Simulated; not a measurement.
**C3H9PS: one molecule under many settings**

How do the results and run time of C3H9PS respond when the settings are drawn wide?

Method: the settings change from run to run; program: unnamed code, Gaussian basis.

**1. The geometry**

The structure was relaxed beforehand with PBE0-D4 in a triple-zeta def2 set.

SMILES `CP(C)(C)=S`, 14 atoms, charge 0, spin multiplicity 1.

Atoms are counted from 1 here; the program's logs count them from 0.

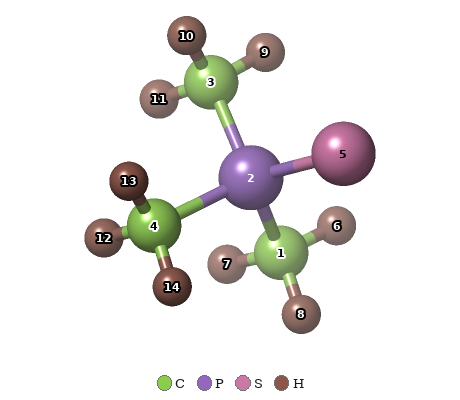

The structure; carbon green, phosphorus purple, sulfur pink, hydrogen brown; atoms are numbered from 1 in the order of the file.

**2. BHLYP/def2-SVPD**

This run has coordinates scaled by 1.05, D3(BJ) dispersion, the search for lower states set to light.

Contents of in.yaml:

```yaml
crystal:
  periodic: [false, false, false]
  atoms:
    - {symbol: C, position_ang: [-1.666220, 0.478204, 0.173714]}
    - {symbol: P, position_ang: [0.161505, 0.477191, -0.353918]}
    - {symbol: C, position_ang: [1.122330, 0.357572, 1.283602]}
    - {symbol: C, position_ang: [0.412997, -1.222487, -1.170505]}
    - {symbol: S, position_ang: [0.695400, 2.054618, -1.523850]}
    - {symbol: H, position_ang: [-1.879908, 1.444088, 0.750698]}
    - {symbol: H, position_ang: [-1.915938, -0.429051, 0.829704]}
    - {symbol: H, position_ang: [-2.318673, 0.467213, -0.767395]}
    - {symbol: H, position_ang: [0.953503, 1.321723, 1.878088]}
    - {symbol: H, position_ang: [2.239328, 0.269557, 1.046806]}
    - {symbol: H, position_ang: [0.785053, -0.545649, 1.905083]}
    - {symbol: H, position_ang: [0.098395, -2.076271, -0.472022]}
    - {symbol: H, position_ang: [1.518562, -1.335537, -1.446996]}
    - {symbol: H, position_ang: [-0.206334, -1.261174, -2.133022]}
basis:
  gaussian: {orbitals: def2-SVPD}
hamiltonian: {xc: {name: BHLYP}, dispersion: d3bj}
scf: {lower_state_search: light}
output: {forces: true}
```

On the command line:

```
> dft run in.yaml --threads 4 --pin off --events-out ev --progress --plain --max-ram 10444MiB
```

What it wrote, cut to the lines that bear on the results:

```text
Functional definition: BHLYP
  name "BHLYP"
  cite "Becke, J. Chem. Phys. 98, 1372 (1993) doi:10.1063/1.464304"
  cite "Becke, Phys. Rev. A 38, 3098 (1988) doi:10.1103/PhysRevA.38.3098"
  cite "Lee, Yang & Parr, Phys. Rev. B 37, 785 (1988) doi:10.1103/PhysRevB.37.785"
[...]
1777 factors; integrals over basis functions are off by at most 1.3e-3 eV
[...]
mean field -23372.01354493 eV, -858.9056556565 hartree, gradient 2.0e-5 eV, S^2 0.000000; 0 other end points of the search recorded, 0 dependent functions left out
[...]
reference -23372.01376126 eV, -858.9056636062 hartree; 29, 29 occupied and 154, 154 virtual orbitals, 1777 factors
Total energy: -23372.53218861 eV, -858.9247154601 hartree
Atom 0 at    -1.666220     0.478204     0.173714 Å, force    -0.235153     0.130089    -0.015750 eV/Å
Atom 1 at     0.161505     0.477191    -0.353918 Å, force    -0.089497    -0.264899     0.196413 eV/Å
Atom 2 at     1.122330     0.357572     1.283602 Å, force     0.190791     0.111560     0.153977 eV/Å
Atom 3 at     0.412997    -1.222487    -1.170505 Å, force     0.082340    -0.129893    -0.221150 eV/Å
Atom 4 at     0.695400     2.054618    -1.523850 Å, force    -0.463848    -1.370287     1.016321 eV/Å
Atom 5 at    -1.879908     1.444088     0.750698 Å, force     0.360003    -1.427273    -0.857595 eV/Å
Atom 6 at    -1.915938    -0.429051     0.829704 Å, force     0.439905     1.314302    -0.972884 eV/Å
Atom 7 at    -2.318673     0.467213    -0.767395 Å, force     1.005319     0.009505     1.375276 eV/Å
Atom 8 at     0.953503     1.321723     1.878088 Å, force     0.220877    -1.421575    -0.912425 eV/Å
Atom 9 at     2.239328     0.269557     1.046806 Å, force    -1.670343     0.126046     0.310147 eV/Å
Atom 10 at     0.785053    -0.545649     1.905083 Å, force     0.447445     1.313604    -0.970430 eV/Å
Atom 11 at     0.098395    -2.076271    -0.472022 Å, force     0.444943     1.309613    -0.976907 eV/Å
Atom 12 at     1.518562    -1.335537    -1.446996 Å, force    -1.634901     0.204306     0.432992 eV/Å
Atom 13 at    -0.206334    -1.261174    -2.133022 Å, force     0.902117     0.094904     1.442014 eV/Å
Dipole moment:    -0.297033    -0.877597     0.650889 e Å
```

Run time: 4.2 s. Hardware: 4 threads of Arm Neoverse V1, shared host.

Largest force 1.768 eV/Å, dipole 5.44 D.

**3. rPW86-PBE/STO-3G**

Contents of in.yaml:

```yaml
crystal:
  periodic: [false, false, false]
  atoms:
    - {symbol: C, position_ang: [-1.586876, 0.455433, 0.165442]}
    - {symbol: P, position_ang: [0.153814, 0.454468, -0.337065]}
    - {symbol: C, position_ang: [1.068886, 0.340545, 1.222478]}
    - {symbol: C, position_ang: [0.393330, -1.164273, -1.114767]}
    - {symbol: S, position_ang: [0.662286, 1.956779, -1.451286]}
    - {symbol: H, position_ang: [-1.790388, 1.375322, 0.714951]}
    - {symbol: H, position_ang: [-1.824703, -0.408620, 0.790195]}
    - {symbol: H, position_ang: [-2.208260, 0.444965, -0.730852]}
    - {symbol: H, position_ang: [0.908098, 1.258784, 1.788655]}
    - {symbol: H, position_ang: [2.132694, 0.256721, 0.996958]}
    - {symbol: H, position_ang: [0.747670, -0.519665, 1.814365]}
    - {symbol: H, position_ang: [0.093709, -1.977401, -0.449545]}
    - {symbol: H, position_ang: [1.446250, -1.271940, -1.378092]}
    - {symbol: H, position_ang: [-0.196509, -1.201118, -2.031449]}
basis:
  gaussian: {orbitals: STO-3G}
hamiltonian: {xc: {name: rPW86-PBE}}
```

The command is unchanged.

What it wrote:

```text
Functional definition: rPW86-PBE
  name "rPW86-PBE"
  cite "Murray, Lee & Langreth, J. Chem. Theory Comput. 5, 2754 (2009) doi:10.1021/ct900365q"
  cite "Perdew, Burke & Ernzerhof, Phys. Rev. Lett. 77, 3865 (1996) doi:10.1103/PhysRevLett.77.3865"
  parent pbe
  exchange = rpw86_x
  correlation = pbe_c
532 factors; integrals over basis functions are off by at most 5.9e-5 eV
mean field evaluation 1: about -23137.5666 eV, gradient 3.4e1 eV
mean field evaluation 2: about -23091.1243 eV, gradient 1.2e2 eV
mean field evaluation 4: about -23141.9646 eV, gradient 5.5e0 eV
mean field evaluation 8: about -23141.9601 eV, gradient 4.0e-2 eV
mean field -23141.96015533 eV, -850.4513495244 hartree, gradient 2.8e-5 eV, S^2 0.000000; 0 other end points of the search recorded, 0 dependent functions left out
reference -23141.96023678 eV, -850.4513525176 hartree; 29, 29 occupied and 13, 13 virtual orbitals, 532 factors
Total energy: -23141.96023678 eV, -850.4513525176 hartree
```

It took 1.4 s on 4 threads of Arm Neoverse V1, shared host.

**4. HF/6-31G**

Options: unrestricted orbitals, density fitting with def2-universal-jkfit, the search for lower states set to full.

in.yaml: that of step 3 with these lines changed.

```diff
@@ -18,3 +18,5 @@
 basis:
-  gaussian: {orbitals: STO-3G}
-hamiltonian: {xc: {name: rPW86-PBE}}
+  gaussian: {orbitals: 6-31G, fitting: {mean_field: def2-universal-jkfit}}
+magnetization: {spin_polarized: true, initial_magnetization: 0}
+hamiltonian: {xc: {name: HF}}
+scf: {lower_state_search: full}
```

The command is unchanged.

What it wrote:

```text
Functional definition: HF
  name "HF"
  cite "Fock, Z. Phys. 61, 126 (1930) doi:10.1007/BF01340294"
  parent pbe
  exchange = exact_x
  correlation = 0
643 factors; integrals over basis functions are off by at most 4.1e-2 eV
mean field evaluation 1: about -23316.2294 eV, gradient 2.1e1 eV
mean field evaluation 2: about -23318.7001 eV, gradient 6.8e0 eV
mean field evaluation 4: about -23319.0150 eV, gradient 4.0e-1 eV
mean field -23319.01659481 eV, -856.9580536622 hartree, gradient 2.2e-5 eV, S^2 0.000000; 0 other end points of the search recorded, 0 dependent functions left out
reference -23319.01659481 eV, -856.9580536622 hartree; 29, 29 occupied and 42, 42 virtual orbitals, 643 factors
Total energy: -23319.01659481 eV, -856.9580536622 hartree
```

Run time: 0.4 s. Hardware: 4 threads of Arm Neoverse V1, shared host.

⟨S²⟩ 0.000.

**5. PBE/6-31G***

This run has D3(BJ) with three-body dispersion, the search for lower states set to light.

in.yaml: that of step 4 with these lines changed.

```diff
@@ -18,5 +18,4 @@
 basis:
-  gaussian: {orbitals: 6-31G, fitting: {mean_field: def2-universal-jkfit}}
-magnetization: {spin_polarized: true, initial_magnetization: 0}
-hamiltonian: {xc: {name: HF}}
-scf: {lower_state_search: full}
+  gaussian: {orbitals: "6-31G*"}
+hamiltonian: {xc: {name: PBE}, dispersion: d3bjatm}
+scf: {lower_state_search: light}
```

The command is unchanged.

What it wrote:

```text
Functional definition: PBE
  name "PBE"
  cite "Perdew, Burke & Ernzerhof, Phys. Rev. Lett. 77, 3865 (1996) doi:10.1103/PhysRevLett.77.3865"
  parent pbe
  parameter kappa = 0.804
  parameter beta = 0.06672455060314922
  exchange = pbe_x(kappa = kappa, mu = beta*pi^2/3)
  correlation = pbe_c(beta = beta)
1325 factors; their error is unknown
mean field evaluation 1: about -23356.1970 eV, gradient 7.2e1 eV
mean field evaluation 2: about -23345.7891 eV, gradient 9.2e1 eV
mean field evaluation 4: about -23368.4036 eV, gradient 6.2e0 eV
mean field evaluation 8: about -23368.5270 eV, gradient 2.6e-1 eV
mean field evaluation 16: about -23368.4521 eV, gradient 2.5e-4 eV
mean field -23368.45214711 eV, -858.7747767005 hartree, gradient 5.5e-5 eV, S^2 0.000000; 0 other end points of the search recorded, 0 dependent functions left out
reference -23368.45217480 eV, -858.7747777181 hartree; 29, 29 occupied and 72, 72 virtual orbitals, 1325 factors
Total energy: -23368.84366681 eV, -858.7891647842 hartree
```

Wall time 1.3 s (4 threads of Arm Neoverse V1, shared host).

**6. r2SCAN/def2-TZVPP**

This run has a point charge of 1.00 e beside it, rVV10 dispersion.

in.yaml: that of step 5 with these lines changed.

```diff
@@ -18,4 +18,3 @@
 basis:
-  gaussian: {orbitals: "6-31G*"}
-hamiltonian: {xc: {name: PBE}, dispersion: d3bjatm}
-scf: {lower_state_search: light}
+  gaussian: {orbitals: def2-TZVPP, point_charges: [{charge: 1.00, position_ang: [6.578, 0.188, -0.963]}]}
+hamiltonian: {xc: {name: r2SCAN}, dispersion: rvv10}
```

The command is unchanged.

What it wrote, cut to the lines that bear on the results:

```text
Functional definition: r2SCAN+rVV10
  name "r2SCAN+rVV10"
  cite "Furness, Kaplan, Ning, Perdew & Sun, J. Phys. Chem. Lett. 11, 8208 (2020) doi:10.1021/acs.jpclett.0c02405"
  cite "Furness, Kaplan, Ning, Perdew & Sun, J. Phys. Chem. Lett. 11, 9248 (2020) doi:10.1021/acs.jpclett.0c03077"
  cite "Vydrov & Van Voorhis, J. Chem. Phys. 133, 244103 (2010) doi:10.1063/1.3521275"
  cite "Sabatini, Gorni & de Gironcoli, Phys. Rev. B 87, 041108(R) (2013) doi:10.1103/PhysRevB.87.041108"
  cite "Ning et al., Phys. Rev. B 106, 075422 (2022) doi:10.1103/PhysRevB.106.075422"
  parent "r2scan"
[...]
1642 factors; their error is unknown
[...]
mean field -23379.89826497 eV, -859.1954137734 hartree, gradient 5.0e-5 eV, S^2 0.000000; 0 other end points of the search recorded, 0 dependent functions left out
reference -23379.89827767 eV, -859.1954142401 hartree; 29, 29 occupied and 274, 274 virtual orbitals, 1642 factors
Total energy: -23379.89827767 eV, -859.1954142401 hartree
```

It took 10 s on 4 threads of Arm Neoverse V1, shared host.

**7. BHLYP/6-31G**

Options: atoms shaken by 0.03 Å, finite nuclei, D3(BJ) dispersion.

Contents of in.yaml:

```yaml
crystal:
  periodic: [false, false, false]
  atoms:
    - {symbol: C, position_ang: [-1.549173, 0.525145, 0.166622]}
    - {symbol: P, position_ang: [0.126946, 0.517961, -0.342724]}
    - {symbol: C, position_ang: [1.063830, 0.365876, 1.255733]}
    - {symbol: C, position_ang: [0.426026, -1.156415, -1.102186]}
    - {symbol: S, position_ang: [0.662830, 1.983010, -1.469712]}
    - {symbol: H, position_ang: [-1.767775, 1.394276, 0.751121]}
    - {symbol: H, position_ang: [-1.773361, -0.392013, 0.819300]}
    - {symbol: H, position_ang: [-2.200949, 0.458046, -0.769963]}
    - {symbol: H, position_ang: [0.906937, 1.278435, 1.770102]}
    - {symbol: H, position_ang: [2.145213, 0.261217, 0.978317]}
    - {symbol: H, position_ang: [0.720613, -0.497431, 1.818609]}
    - {symbol: H, position_ang: [0.134963, -1.937898, -0.396482]}
    - {symbol: H, position_ang: [1.455862, -1.288760, -1.393922]}
    - {symbol: H, position_ang: [-0.217579, -1.180938, -2.045678]}
basis:
  gaussian: {orbitals: 6-31G, nuclear_model: gaussian}
hamiltonian: {xc: {name: BHLYP}, dispersion: d3bj}
```

The command is unchanged.

What it wrote:

```text
Functional definition: BHLYP
  name "BHLYP"
  cite "Becke, J. Chem. Phys. 98, 1372 (1993) doi:10.1063/1.464304"
  cite "Becke, Phys. Rev. A 38, 3098 (1988) doi:10.1103/PhysRevA.38.3098"
  cite "Lee, Yang & Parr, Phys. Rev. B 37, 785 (1988) doi:10.1103/PhysRevB.37.785"
  parameter a = 0.5
  exchange = (1 - a)*b88_x + a*exact_x
  correlation = lyp_c
949 factors; integrals over basis functions are off by at most 1.9e-4 eV
mean field evaluation 1: about -23370.6047 eV, gradient 4.3e1 eV
mean field evaluation 2: about -23372.7721 eV, gradient 3.2e1 eV
mean field evaluation 4: about -23375.4035 eV, gradient 1.0e0 eV
mean field evaluation 8: about -23376.0075 eV, gradient 7.6e-2 eV
mean field evaluation 16: about -23376.0077 eV, gradient 5.0e-5 eV
mean field -23376.00769751 eV, -859.0524380564 hartree, gradient 5.0e-5 eV, S^2 0.000000; 0 other end points of the search recorded, 0 dependent functions left out
reference -23376.00785201 eV, -859.0524437343 hartree; 29, 29 occupied and 42, 42 virtual orbitals, 949 factors
Total energy: -23376.55752531 eV, -859.0726438552 hartree
```

It took 1.2 s on 4 threads of Arm Neoverse V1, shared host.

**8. SPW92/aug-cc-pVTZ**

Contents of in.yaml:

```yaml
crystal:
  periodic: [false, false, false]
  atoms:
    - {symbol: C, position_ang: [-1.586876, 0.455433, 0.165442]}
    - {symbol: P, position_ang: [0.153814, 0.454468, -0.337065]}
    - {symbol: C, position_ang: [1.068886, 0.340545, 1.222478]}
    - {symbol: C, position_ang: [0.393330, -1.164273, -1.114767]}
    - {symbol: S, position_ang: [0.662286, 1.956779, -1.451286]}
    - {symbol: H, position_ang: [-1.790388, 1.375322, 0.714951]}
    - {symbol: H, position_ang: [-1.824703, -0.408620, 0.790195]}
    - {symbol: H, position_ang: [-2.208260, 0.444965, -0.730852]}
    - {symbol: H, position_ang: [0.908098, 1.258784, 1.788655]}
    - {symbol: H, position_ang: [2.132694, 0.256721, 0.996958]}
    - {symbol: H, position_ang: [0.747670, -0.519665, 1.814365]}
    - {symbol: H, position_ang: [0.093709, -1.977401, -0.449545]}
    - {symbol: H, position_ang: [1.446250, -1.271940, -1.378092]}
    - {symbol: H, position_ang: [-0.196509, -1.201118, -2.031449]}
basis:
  gaussian: {orbitals: aug-cc-pVTZ}
hamiltonian: {xc: {name: SPW92}}
output: {forces: true}
```

The command is unchanged.

What it wrote, cut to the lines that bear on the results:

```text
Functional definition: SPW92
  name "SPW92"
  cite "Dirac, Proc. Camb. Phil. Soc. 26, 376 (1930) doi:10.1017/S0305004100016108"
  cite "Slater, Phys. Rev. 81, 385 (1951) doi:10.1103/PhysRev.81.385"
  cite "Perdew & Wang, Phys. Rev. B 45, 13244 (1992) doi:10.1103/PhysRevB.45.13244"
[...]
1835 factors; their error is unknown
[...]
mean field -23282.75185489 eV, -855.6253490512 hartree, gradient 5.6e-5 eV, S^2 0.000000; 0 other end points of the search recorded, 0 dependent functions left out
[...]
reference -23282.75192553 eV, -855.6253516471 hartree; 29, 29 occupied and 416, 416 virtual orbitals, 1835 factors
Total energy: -23282.75192553 eV, -855.6253516471 hartree
Atom 0 at    -1.586876     0.455433     0.165442 Å, force     0.312779    -0.042395    -0.063071 eV/Å
Atom 1 at     0.153814     0.454468    -0.337065 Å, force    -0.088403    -0.261761     0.194080 eV/Å
[...]
Atom 4 at     0.662286     1.956779    -1.451286 Å, force     0.078764     0.232741    -0.172613 eV/Å
Atom 5 at    -1.790388     1.375322     0.714951 Å, force    -0.032948     0.258260     0.141049 eV/Å
Atom 6 at    -1.824703    -0.408620     0.790195 Å, force    -0.043302    -0.240500     0.167296 eV/Å
Atom 7 at    -2.208260     0.444965    -0.730852 Å, force    -0.147888     0.002363    -0.256544 eV/Å
Atom 8 at     0.908098     1.258784     1.788655 Å, force    -0.053706     0.259223     0.132814 eV/Å
Atom 9 at     2.132694     0.256721     0.996958 Å, force     0.283209    -0.016402    -0.085028 eV/Å
Atom 10 at     0.747670    -0.519665     1.814365 Å, force    -0.101383    -0.237928     0.144276 eV/Å
Atom 11 at     0.093709    -1.977401    -0.449545 Å, force    -0.086546    -0.205096     0.195338 eV/Å
Atom 12 at     1.446250    -1.271940    -1.378092 Å, force     0.288482    -0.004579    -0.066772 eV/Å
Atom 13 at    -0.196509    -1.201118    -2.031449 Å, force    -0.163438     0.014923    -0.246540 eV/Å
Dipole moment:    -0.263380    -0.778183     0.577155 e Å
```

Wall time 6.5 s (4 threads of Arm Neoverse V1, shared host); peak memory 1 GiB.

Largest force 0.338 eV/Å, dipole 4.82 D.

**9. r2SCANh/cc-pVTZ**

Options: atoms shaken by 0.08 Å.

Contents of in.yaml:

```yaml
crystal:
  periodic: [false, false, false]
  atoms:
    - {symbol: C, position_ang: [-1.551261, 0.357126, 0.213796]}
    - {symbol: P, position_ang: [0.169270, 0.334921, -0.180719]}
    - {symbol: C, position_ang: [1.059420, 0.306227, 1.318633]}
    - {symbol: C, position_ang: [0.269561, -1.260846, -1.209004]}
    - {symbol: S, position_ang: [0.660544, 1.977449, -1.374979]}
    - {symbol: H, position_ang: [-1.718043, 1.336519, 0.627963]}
    - {symbol: H, position_ang: [-1.698216, -0.315879, 0.737220]}
    - {symbol: H, position_ang: [-2.026881, 0.505189, -0.828510]}
    - {symbol: H, position_ang: [0.880674, 1.243034, 1.696895]}
    - {symbol: H, position_ang: [2.093413, 0.096172, 0.859586]}
    - {symbol: H, position_ang: [0.766643, -0.597761, 1.591485]}
    - {symbol: H, position_ang: [0.149675, -1.886728, -0.298805]}
    - {symbol: H, position_ang: [1.626923, -1.195358, -1.258685]}
    - {symbol: H, position_ang: [-0.167168, -1.023424, -2.014959]}
basis:
  gaussian: {orbitals: cc-pVTZ}
hamiltonian: {xc: {name: r2SCANh}}
```

Same command.

What it wrote, cut to the lines that bear on the results:

```text
Functional definition: r2SCANh
  name "r2SCANh"
  cite "Bursch, Neugebauer, Ehlert & Grimme, J. Chem. Phys. 156, 134105 (2022) doi:10.1063/5.0086040"
  cite "Furness, Kaplan, Ning, Perdew & Sun, J. Phys. Chem. Lett. 11, 8208 (2020) doi:10.1021/acs.jpclett.0c02405"
  cite "Furness, Kaplan, Ning, Perdew & Sun, J. Phys. Chem. Lett. 11, 9248 (2020) doi:10.1021/acs.jpclett.0c03077"
  parent r2scan
[...]
1565 factors; their error is unknown
[...]
mean field -23377.06176441 eV, -859.0911743006 hartree, gradient 5.9e-5 eV, S^2 0.000000; 0 other end points of the search recorded, 0 dependent functions left out
reference -23377.06177523 eV, -859.0911746981 hartree; 29, 29 occupied and 255, 255 virtual orbitals, 1565 factors
Total energy: -23377.06177523 eV, -859.0911746981 hartree
```

Run time: 7.5 s. Hardware: 4 threads of Arm Neoverse V1, shared host; peak memory 0.7 GiB.

**10. B3LYP5/def2-mTZVP**

Set apart from the defaults: charge +1, multiplicity 2, restricted open-shell orbitals, the search for lower states set to full.

Contents of in.yaml:

```yaml
crystal:
  periodic: [false, false, false]
  atoms:
    - {symbol: C, position_ang: [-1.586876, 0.455433, 0.165442]}
    - {symbol: P, position_ang: [0.153814, 0.454468, -0.337065]}
    - {symbol: C, position_ang: [1.068886, 0.340545, 1.222478]}
    - {symbol: C, position_ang: [0.393330, -1.164273, -1.114767]}
    - {symbol: S, position_ang: [0.662286, 1.956779, -1.451286]}
    - {symbol: H, position_ang: [-1.790388, 1.375322, 0.714951]}
    - {symbol: H, position_ang: [-1.824703, -0.408620, 0.790195]}
    - {symbol: H, position_ang: [-2.208260, 0.444965, -0.730852]}
    - {symbol: H, position_ang: [0.908098, 1.258784, 1.788655]}
    - {symbol: H, position_ang: [2.132694, 0.256721, 0.996958]}
    - {symbol: H, position_ang: [0.747670, -0.519665, 1.814365]}
    - {symbol: H, position_ang: [0.093709, -1.977401, -0.449545]}
    - {symbol: H, position_ang: [1.446250, -1.271940, -1.378092]}
    - {symbol: H, position_ang: [-0.196509, -1.201118, -2.031449]}
basis:
  gaussian: {orbitals: def2-mTZVP}
total_charge: 1
magnetization: {spin_polarized: false, initial_magnetization: 1}
hamiltonian: {xc: {name: B3LYP5}}
scf: {lower_state_search: full}
```

The command is unchanged.

What it wrote, cut to the lines that bear on the results:

```text
Functional definition: B3LYP5
  name "B3LYP5"
  cite "Stephens, Devlin, Chabalowski & Frisch, J. Phys. Chem. 98, 11623 (1994) doi:10.1021/j100096a001"
  cite "Becke, Phys. Rev. A 38, 3098 (1988) doi:10.1103/PhysRevA.38.3098"
  cite "Lee, Yang & Parr, Phys. Rev. B 37, 785 (1988) doi:10.1103/PhysRevB.37.785"
  cite "Vosko, Wilk & Nusair, Can. J. Phys. 58, 1200 (1980) doi:10.1139/p80-159"
[...]
1217 factors; integrals over basis functions are off by at most 1.1e-3 eV
[...]
mean field -23371.30668713 eV, -858.8796791113 hartree, gradient 9.6e-6 eV, S^2 0.750000; 7 other end points of the search recorded, 0 dependent functions left out
reference -23371.30696963 eV, -858.8796894931 hartree; 29, 28 occupied and 99, 100 virtual orbitals, 1217 factors
Total energy: -23371.30696963 eV, -858.8796894931 hartree
```

It took 42 s on 4 threads of Arm Neoverse V1, shared host.

**11. The runs in one table**

| level | charge | multiplicity | geometry | functions | energy (eV) | time |
| --- | --- | --- | --- | --- | --- | --- |
| BHLYP/def2-SVPD | 0 | 1 | scaled | 183 | -23372.532 | 4.2 s |
| rPW86-PBE/STO-3G | 0 | 1 | relaxed | 42 | -23141.960 | 1.4 s |
| HF/6-31G | 0 | 1 | relaxed | 71 | -23319.017 | 0.4 s |
| PBE/6-31G* | 0 | 1 | relaxed | 101 | -23368.844 | 1.3 s |
| r2SCAN/def2-TZVPP | 0 | 1 | relaxed, point charge | 303 | -23379.898 | 10 s |
| BHLYP/6-31G | 0 | 1 | shaken | 71 | -23376.558 | 1.2 s |
| SPW92/aug-cc-pVTZ | 0 | 1 | relaxed | 445 | -23282.752 | 6.5 s |
| r2SCANh/cc-pVTZ | 0 | 1 | shaken | 284 | -23377.062 | 7.5 s |
| B3LYP5/def2-mTZVP | 1 | 2 | relaxed | 128 | -23371.307 | 42 s |

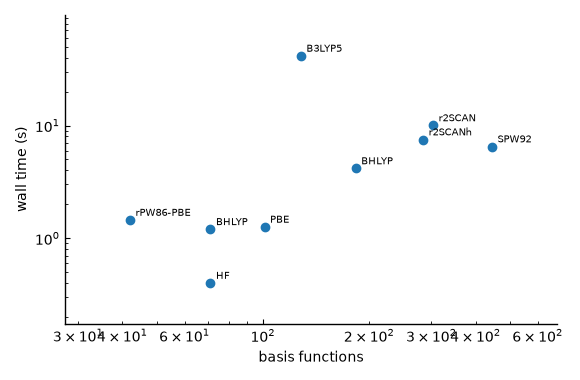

Wall time against the number of basis functions (shared host).

**12. Results**

| quantity | value |
| --- | --- |
| runs | 9 |
| quickest | HF/6-31G, 0.4 s |
| slowest | B3LYP5/def2-mTZVP, 42 s |
| spread of total energies, same state and geometry | 226.9 eV |

In words: B3LYP5/def2-mTZVP took 104 times as long as HF/6-31G. The jobs differ in tasks and options as well as level. Total energies at one charge and spin differ by 227 eV between levels, so only differences within one level mean anything. At the PBE0-D4/def2-TZVP geometry and in the same state, runs without warnings or point charges leave forces up to 0.34 eV/Å (SPW92/aug-cc-pVTZ), against 1.8 eV/Å where the atoms were moved.
